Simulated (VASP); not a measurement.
# Where the states of LaIrGe₃ lie

LaIrGe₃, tetragonal, space group I4mm (No. 107); a = 4.450 Å and c = 10.096 Å. A rev-vdW-DF2 calculation by VASP (10 × 10 × 10 k-points). The cell was relaxed with rev-vdW-DF2. Zero is the Fermi level.

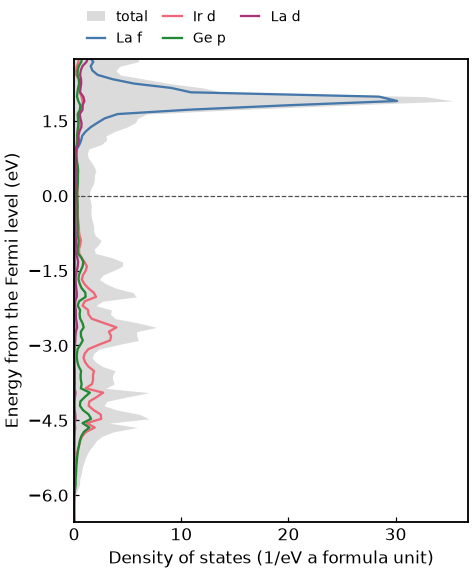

At the Fermi level there are 1.4 states per eV and formula unit. From about −6.0 eV up to zero the filled states follow one another without a break and hold 18 electrons a formula unit; taken together they are mainly Ir d (about 40 %). Of the uppermost eV alone Ir d makes up only about 25 %. The run's other 44 electrons a formula unit lie deeper. The curves by orbital and the shares of the total count only what lies inside spheres round the atoms; the rest lies between them. No spin–orbit coupling is included, which for Ir changes the states noticeably. rev-vdW-DF2 puts the empty La 4f states 2 to 3 eV too low.

Measured cost: 2.5 min on 4 MPI ranks of Intel Xeon Platinum 8259CL at 2.50GHz (Skylake/Cascade Lake), shared host (VASP, SCF and DOS, rev-vdW-DF2, LaGe3Ir, 5 atoms, k-mesh 10×10×10, cutoff 410 eV).
